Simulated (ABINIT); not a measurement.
# Atomic motion in the optical modes of CH₄

CH₄, cubic, space group I4̄3m (No. 217); a = 4.251 Å. The arrows show how the atoms move in three of the vibrations at the zone centre; half a period later all arrows turn round. Modes computed with LDA in ABINIT (a plane-wave cutoff of 1007 eV and 8 × 8 × 8 k-points), at the computed lattice constants.

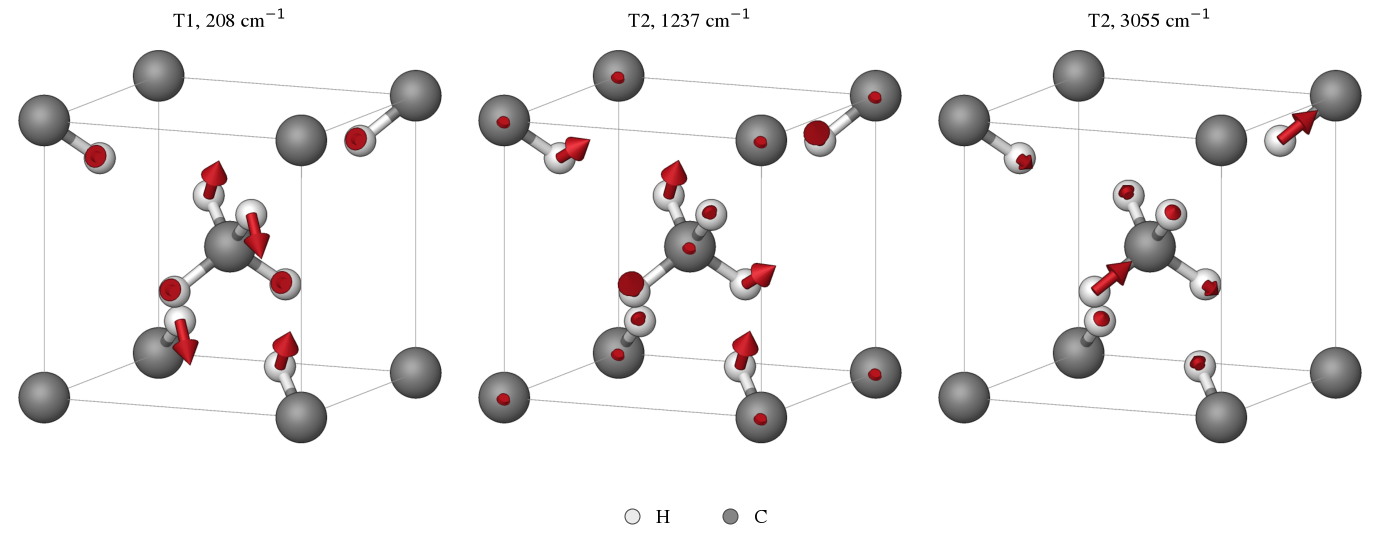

- The T1 mode at 208 cm⁻¹ is threefold, so the motion can also point elsewhere; in it the C atom stays at rest and the H atoms move.
- The T2 mode at 1237 cm⁻¹ is threefold, so the motion can also point elsewhere; in it H has 84 % of the kinetic energy.
- The T2 mode at 3055 cm⁻¹ is threefold, so the motion can also point elsewhere; in it H has 91 % of the kinetic energy.

Away from the zone centre this structure has imaginary frequencies with LDA, so it isn't stable at this level.

Whether CH₄ takes this structure at room conditions isn't tested here.

Cost of the run (ABINIT, zone-centre analysis, LDA, H4C, 5 atoms, k-mesh 8×8×8, cutoff 37 Ha): 0.49 s of wall time on 1 thread of Arm Neoverse V2, shared host. The earlier runs whose files it reads are not counted.
